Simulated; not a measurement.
## BiSb (model structure): what the settings do to the optical spectrum

Settings are changed, step by step, from a base run on BiSb (model structure). The cell was made here by substitution or stacking, whether or not such a phase is known.

Method: DFT, PBE, plane-wave PAW, default files, scalar-relativistic, independent-particle optical response without local fields.

In doubt: masses and optical values from hybrid runs of this build are listed as unsure, which bears on optical spectra.

## Step 1: Set-up

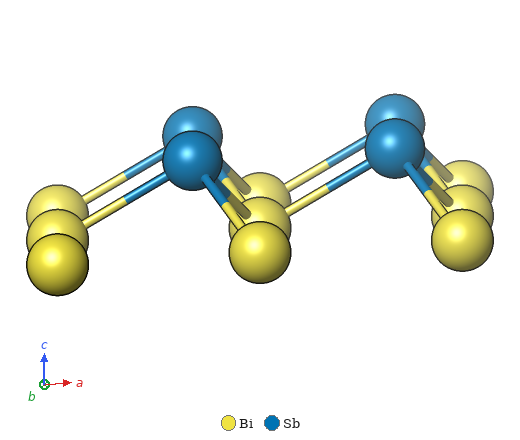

The starting structure, seen nearly edge on (bismuth yellow, antimony blue). 2×2×1 cells are drawn. Bonds to atoms that aren't drawn are left out. Some periodic images of atoms are drawn too.

The cell holds 2 atoms: 1 Bi and 1 Sb. Cell: a = 4.477 Å, b = 4.477 Å, c = 26.866 Å, α = 90.0°, β = 90.0°, γ = 60.0°. All As replaced by Bi in a single layer of SbAs. Vacuum lies along c. The height across the vacuum is the one that the program set for its solve, not the one typed.

Structure file:

```cif
data_structure
_symmetry_space_group_name_H-M 'P 1'
_symmetry_Int_Tables_number 1
_cell_length_a 4.4767
_cell_length_b 4.4767
_cell_length_c 26.8661
_cell_angle_alpha 90.000
_cell_angle_beta 90.000
_cell_angle_gamma 60.000
_cell_volume 466.28
loop_
_atom_site_label
_atom_site_type_symbol
_atom_site_fract_x
_atom_site_fract_y
_atom_site_fract_z
_atom_site_occupancy
Bi1 Bi 0.00000 0.00000 0.29515 1
Sb2 Sb 0.66667 0.66667 0.35221 1
```

## Step 2: Relaxation

Spectra hang on bond lengths, so the cell is first brought to its minimum.

This step: DFT, PBE, plane-wave PAW, default files, scalar-relativistic, relaxation.

File input.yaml:

```yaml
crystal:
  lattice:
    - [4.47669831, 0.0, 0.0]
    - [2.23834915, 3.87693447, 0.0]
    - [0.0, 0.0, 17.39222307]
  atoms:
    - { symbol: Bi, position: [0.0, 0.0, 0.45592673] }
    - { symbol: Sb, position: [0.66666667, 0.66666667, 0.54407327] }
  periodic: [true, true, false]
kpoints:
  mp_grid: { grid: [7, 7, 1] }
scf:
  occupations: { method: fermi_dirac, width: 0.05 }
hamiltonian:
  xc: pbe
  pseudopotentials: { kind: paw }
output:
  forces: true
  stress: true
relax:
  f_tol: 0.02
  max_steps: 50
  cell: {}
```

Command:

```sh
dft run input.yaml --threads 4 --pin off --max-ram 8192MiB --backend cpu --events-out ev --progress --plain --runs-dir out
```

Numbers of over 12 decimals in the logs are rounded to 6 here.

Log:

```text
[...]
F+E_penalty+E_count = -18880.82533903 eV   max|allowed force component| = 3.785e-3 eV/Å   (the final SCF, on the basis selected at the relaxed cell)
  cell:  # Å, volume = 418.9701 Å³
    - [4.243495, 2.7363724615311758e-9, 0]
    - [2.121747, 3.674974, 0]
    - [0, 0, 26.866129]
  atoms:
    - { symbol: Bi, position: [5.08852218241229e-17, 5.551115102446268e-17, 0.292494] }
    - { symbol: Sb, position: [0.666667, 0.666667, 0.354873] }
[key lines of the parts left out:]
SCF converged after 8 iterations
Free energy (F): -18880.825339 eV
Fermi energy:    -4.012452 eV
P = ½ c Tr σ = 0.0004 N/m
```

Elapsed: 11 s, on 4 threads of Intel Xeon Platinum 8488C (Sapphire Rapids), shared host; peak memory 0.73 GiB; 37 s of CPU time.

With the open boundary the program solves in a cell lengthened to 26.9 Å along the normal; volumes below are of that cell.

Relaxation path:

| step | energy less that of the first step (eV) | largest force component (eV/Å) | volume (Å³) |
| --- | --- | --- | --- |
| 1 | 0.0000 | 0.4085 | 466.28 |
| 2 | -0.0054 | 1.0341 | 440.10 |
| 3 | -0.0787 | 0.2266 | 440.99 |
| 4 | -0.0982 | 0.0335 | 430.02 |
| 5 | -0.1042 | 0.0395 | 419.23 |
| 6 | -0.1043 | 0.0035 | 418.97 |
| 7* | -0.1029 | 0.0038 | 418.97 |

Relaxation steps marked * repeat the geometry before them on a plane-wave basis chosen anew for their cell, so energy and pressure can jump there.

The run keeps the 6 symmetry operations that it works with, so distortions that break them were not tested.

| cell as run | before | after | change |
| --- | --- | --- | --- |
| a (Å) | 4.477 | 4.243 | -5.2 % |
| b (Å) | 4.477 | 4.243 | -5.2 % |

The atoms that moved most (Å, along periodic axes as changes of fractional coordinates times the final cell, across vacuum about the mean position):

| atom | dx | dy | dz | length |
| --- | --- | --- | --- | --- |
| Bi1 | 0.000 | 0.000 | -0.071 | 0.071 |
| Sb2 | 0.000 | 0.000 | 0.071 | 0.071 |

The relaxed structure:

```cif
data_structure
_symmetry_space_group_name_H-M 'P 1'
_symmetry_Int_Tables_number 1
_cell_length_a 4.2435
_cell_length_b 4.2435
_cell_length_c 26.8661
_cell_angle_alpha 90.000
_cell_angle_beta 90.000
_cell_angle_gamma 60.000
_cell_volume 418.97
loop_
_atom_site_label
_atom_site_type_symbol
_atom_site_fract_x
_atom_site_fract_y
_atom_site_fract_z
_atom_site_occupancy
Bi1 Bi 0.00000 0.00000 0.29249 1
Sb2 Sb 0.66667 0.66667 0.35487 1
```

The relaxation ends with a largest force component of 0.0038 eV/Å.

## Step 3: Spectrum

The spectrum is a sum over vertical transitions between filled and empty bands at the fixed density, so many empty bands are needed.

This step: DFT, PBE, plane-wave PAW, default files, scalar-relativistic, independent-particle optical response without local fields.

File input.yaml:

```yaml
crystal:
  lattice:
    - [4.2434945339, 2.7e-09, 0.0]
    - [2.1217472646, 3.6749740685, 0.0]
    - [0.0, 0.0, 26.8661285731]
  atoms:
    - { symbol: Bi, position: [0.0, 0.0, 0.2924935331] }
    - { symbol: Sb, position: [0.6666666667, 0.6666666667, 0.3548726485] }
  periodic: [true, true, false]
kpoints:
  mp_grid: { grid: [7, 7, 1] }
scf:
  occupations: { method: fixed }
hamiltonian:
  xc: pbe
  pseudopotentials: { kind: paw }
output:
  optics:
    e_range: [0, 10]
    de: 0.05
    sigma: 0.15
    nscf_kmesh: { grid: [15, 15, 1] }
    bands: { spectra_wanted_up_to: 10 }
```

Log:

```text
[...]
Crystal: 2 atoms, lattice volume = 418.970 Å³
Basis set: ecut = 420 eV, 8159 PW (Γ)
Bands: 19, of which v1, the nominal top of the filled ones, is band 15 counted from 1 (14 counted from 0)
[...]
k-points: 8 of 49 (time reversal used)
[...]
SCF 1 converged in 11 iterations: F = -18880.825346 eV  dr2 = 6.99e-13
[...]
SCF converged after 11 iterations
Free energy (F): -18880.825346 eV
[...]
Fermi energy:    -4.512148 eV
[...]
(head of the table of spectra)
# eps_inf(xx yy zz) = 4.424565 4.424565 2.324923
# eps_inf_bands = all
# eps_inf_summed_bands(xx yy zz) = 4.395610 4.395610 2.296432
# eps_inf_completed(xx yy zz) = 4.424565 4.424565 2.324923
# k_sum = mesh_cells
# eps2_relative_error = 0.0006
# eps_inf_relative_error = 0.0039
# f_sum_n_eff(xx yy zz) = 13.847542 13.847542 13.893723 of n_electrons = 30.000000
# f_sum_n_eff_momentum_only(xx yy zz) = 9.277775 9.277775 9.283338
# n_bands = 55
# n_bands_set_by = photon_energy
# valid_up_to_ev = 15.400996
# evaluated_top_ev = 45.350000
# all_electron_strengths = true
# band_completion = completed
# lanczos_steps = 7
# wanted_up_to_ev = 10.000000
# change_inside_cells = 0.0004 (estimated)
```

It took 33 s on 4 threads; peak memory 1.6 GiB.

Read-outs, printed or worked out from the files:

* static polarisability along x: 7.322 Å
* onset (0.5 % absorbance, or the direct gap if higher): 0.9780 eV
* strongest absorbance peak: 3.180 eV
* peak absorbance: 19.06 %
* least direct gap on the mesh: 0.9780 eV
* bands summed: 55
* spectra valid up to: 15.40 eV
* program's estimate of the k-sum error in Im epsilon: 0.06 %
* electrons in the f-sum: 13.85

The absorbance of the free sheet, E ∥ x or y has structure finer than the step of the table below, so its rows give means over 1 eV, whole bins alone (the curve runs from 0 to 10 eV). Peaks (eV: height): 2.1: 17.2, 3.2: 19.0, 6.5: 5.78.

Absorbance of the free sheet, E ∥ x or y against photon energy; means over each step:

| photon energy (eV) | absorbance of the free sheet, E ∥ x or y (%) |
| --- | --- |
| 1 | 1.37 |
| 2 | 10.6 |
| 3 | 14.8 |
| 4 | 10.9 |
| 5 | 5.90 |
| 6 | 2.88 |
| 7 | 4.66 |
| 8 | 3.15 |
| 9 | 3.17 |

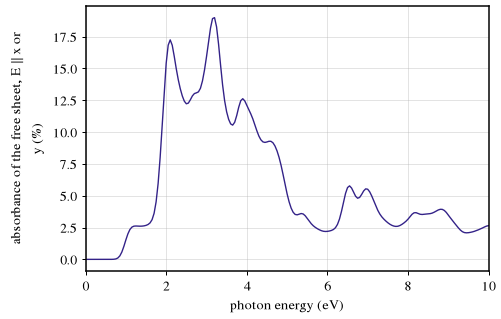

Absorbance of the free sheet, E ∥ x or y against photon energy.

## Step 4: Hybrid HSE06

A hybrid functional mixes in exact exchange, which opens the gap towards quasiparticle values at a higher cost.

This step: DFT, HSE06, plane-wave PAW, default files, scalar-relativistic, independent-particle optical response without local fields.

Changes to input.yaml since step 3:

```diff
@@ -10,7 +10,8 @@
 kpoints:
-  mp_grid: { grid: [7, 7, 1] }
+  mp_grid: { grid: [4, 4, 1] }
 scf:
   occupations: { method: fixed }
+  n_extra_bands: 14
 hamiltonian:
-  xc: pbe
+  xc: hse06
   pseudopotentials: { kind: paw }
@@ -21,3 +22,3 @@
     sigma: 0.15
-    nscf_kmesh: { grid: [15, 15, 1] }
-    bands: { spectra_wanted_up_to: 10 }
+    nscf_kmesh: { grid: [6, 6, 1] }
+    bands: scf
```

Log:

```text
[...]
Crystal: 2 atoms, lattice volume = 418.970 Å³
Basis set: ecut = 420 eV, 8159 PW (Γ)
Bands: 29, of which v1, the nominal top of the filled ones, is band 15 counted from 1 (14 counted from 0)
[...]
k-points: 4 of 16 (time reversal used)
[...]
SCF 4 converged in 3 iterations: F = -18888.720265 eV  dr2 = 6.78e-12
[...]
Free energy (F): -18888.720265 eV
[...]
Fermi energy:    -4.805057 eV
[...]
(head of the table of spectra)
# eps_inf(xx yy zz) = 4.301464 4.301464 2.076291
# eps_inf_bands = summed_by_request
# eps_inf_summed_bands(xx yy zz) = 4.301464 4.301464 2.076291
# k_sum = mesh_points (a hybrid's exchange is known at the k-points alone)
# f_sum_n_eff(xx yy zz) = 13.454892 13.454892 12.573951 of n_electrons = 30.000000
# f_sum_n_eff_momentum_only(xx yy zz) = 7.873171 7.873171 7.317136
# n_bands = 29
# valid_up_to_ev = 7.145645
# loss_band_truncation_warned_of = loss_summed_bands_zz
# evaluated_top_ev = 41.400000
# all_electron_strengths = true
```

Wall time 3 min (4 threads); peak memory 1.6 GiB; 12 min of CPU time.

Read-outs, printed or worked out from the files:

```
static polarisability along x : 7.058 Å
least direct gap on the mesh  : 1.534 eV
bands summed                  : 29
spectra valid up to           : 7.146 eV
electrons in the f-sum        : 13.45
```

The sum runs over mesh points 0.28 Å⁻¹ apart with no interpolation, so peaks are partly noise of the mesh and static values carry its error.

The runs together. The absorbance of the free sheet by photon energy; read off at these points:

| photon energy (eV) | base run (%) | hybrid HSE06 (%) |
| --- | --- | --- |
| 0.50 | 0 | 0 |
| 1.00 | 1.53 | 3.7e-5 |
| 1.50 | 2.67 | 14.4 |
| 2.00 | 15.4 | 0.00156 |
| 2.10 | 17.2 | 0.00106 |
| 2.50 | 12.2 | 21.4 |
| 2.60 | 12.5 | 28.4 |
| 3.00 | 15.9 | 21.2 |
| 3.20 | 19.0 | 10.7 |
| 3.50 | 11.6 | 5.95 |
| 3.85 | 12.5 | 24.8 |
| 3.90 | 12.6 | 24.6 |
| 4.00 | 12.1 | 18.5 |
| 4.50 | 9.23 | 8.69 |
| 5.00 | 5.15 | 10.4 |
| 5.50 | 3.22 | 9.08 |
| 6.00 | 2.20 | 5.68 |
| 6.50 | 5.64 | 1.48 |
| 7.00 | 5.51 | 4.45 |
| 7.50 | 2.88 | - |
| 8.00 | 3.16 | - |
| 8.50 | 3.58 | - |
| 9.00 | 3.49 | - |
| 9.50 | 2.10 | - |
| 10.00 | 2.65 | - |

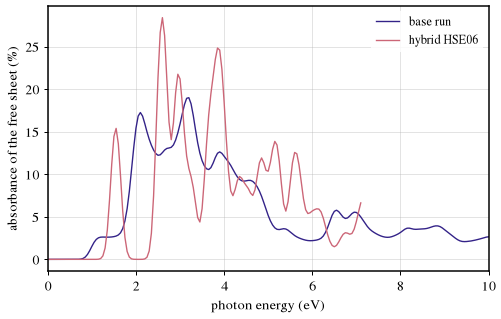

Absorbance of the free sheet against photon energy.

The static polarisability goes from 7.32 to 7.06 Å and the least direct gap goes from 0.978 to 1.53 eV, at 5.4 times the base run's time. Part of this change is the error of a sum at mesh points without interpolation, not the method.

## Step 5: Summary of results

```
static polarisability along x                         : 7.32 Å
onset (0.5 % absorbance, or the direct gap if higher) : 0.978 eV
strongest absorbance peak                             : 3.18 eV
peak absorbance                                       : 19.1 %
```

**Reading.** The static polarisability moves in “hybrid HSE06” (-4 %, partly through the sum over k). Lines 0.15 eV wide carry a tail of absorption under the direct gap, past the threshold already at 0.89 eV. Excitons and phonon-assisted transitions are missing, and so are local fields; PBE gaps are as a rule too small, which pulls the onset down and the polarisability up, while the missing spin-orbit coupling works the other way with such heavy atoms. In the base run ε includes the program's bounded estimate of what the bands above those summed add. Spin-orbit coupling is left out although heavy atoms are present. In the base run the cell is 26.9 Å high, and the in-plane polarisability is (ε − 1) times that height over 4π; a run in another cell uses its own height.

[Logs are printed without paths, hosts, clocks, repeated set-up lines and the standing remarks that a program may print on its own settings, such as how far it seeks lower states.]

[Hosts, paths, dates, database ids (printed as entryN), source tags and the programs' standing remarks are cut or masked in the printed files.]
